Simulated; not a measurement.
# Atomic motion in the optical modes of SrCuO₂

SrCuO₂ (space group Cmcm, No. 63). Drawn are three of the zone-centre modes. The arrows give direction and relative size of each atom's displacement. Modes computed with PBEsol by linear response, at the computed lattice constants.

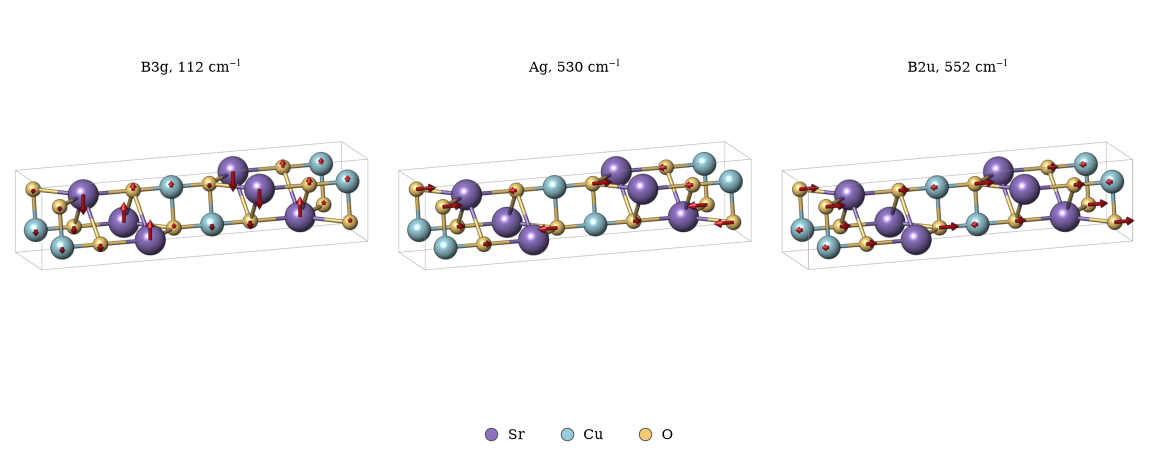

The B3g mode at 112 cm⁻¹: Sr has 90 % of the kinetic energy. The Ag mode at 530 cm⁻¹: O has 98 % of the kinetic energy. The B2u mode at 552 cm⁻¹: O has 71 % of the kinetic energy.

Measured cost: 17 s on 1 × NVIDIA GB200 (shared by up to 2 runs) with 16 threads of Arm Neoverse V2, shared host (DFPT phonons, PBEsol, SrCuO2, 8 atoms, k-mesh 12×12×12, cutoff 420 eV).
